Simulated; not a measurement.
# Optical absorption of NaCl by PBE, LDA and r²SCAN

NaCl (space group Fm3̄m, No. 225); a = 5.620 Å. The same cell was run with PBE, LDA and r²SCAN on 10 × 10 × 10 k-points with the bands interpolated in between, for independent particles. The plot shows ε₂.

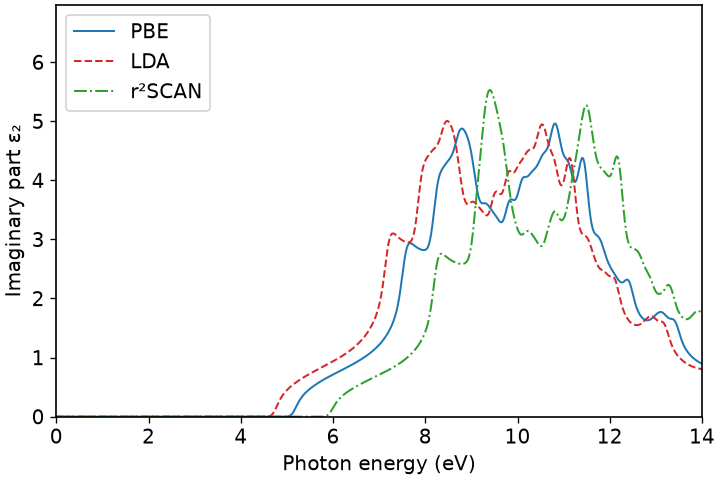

```
functional  smallest vertical gap (eV)    ε∞
       PBE                        5.15  2.76
       LDA                        4.73  2.89
    r²SCAN                        5.94  2.58
```

r²SCAN opens the widest vertical gap, 5.94 eV, 1.21 eV more than LDA, and has the lowest ε∞. The attraction between electron and hole is left out; with a gap this wide it binds excitons that shape the first part of a measured spectrum. Local fields are left out. All of these functionals as a rule give too small a gap.

Unless a measurement is named, the values are calculated.

What the underlying runs cost (SCF, optical response and bands, NaCl, 2 atoms, k-mesh 7×7×7, dense mesh 10×10×10), all on 4 threads of Intel Xeon Platinum 8488C (Sapphire Rapids), shared host:

| level | cutoff | wall time |
| --- | --- | --- |
| LDA | 420 eV | 3.5 s |
| r2SCAN | 500 eV | 5.8 s |
| PBE | 420 eV | 3.5 s |
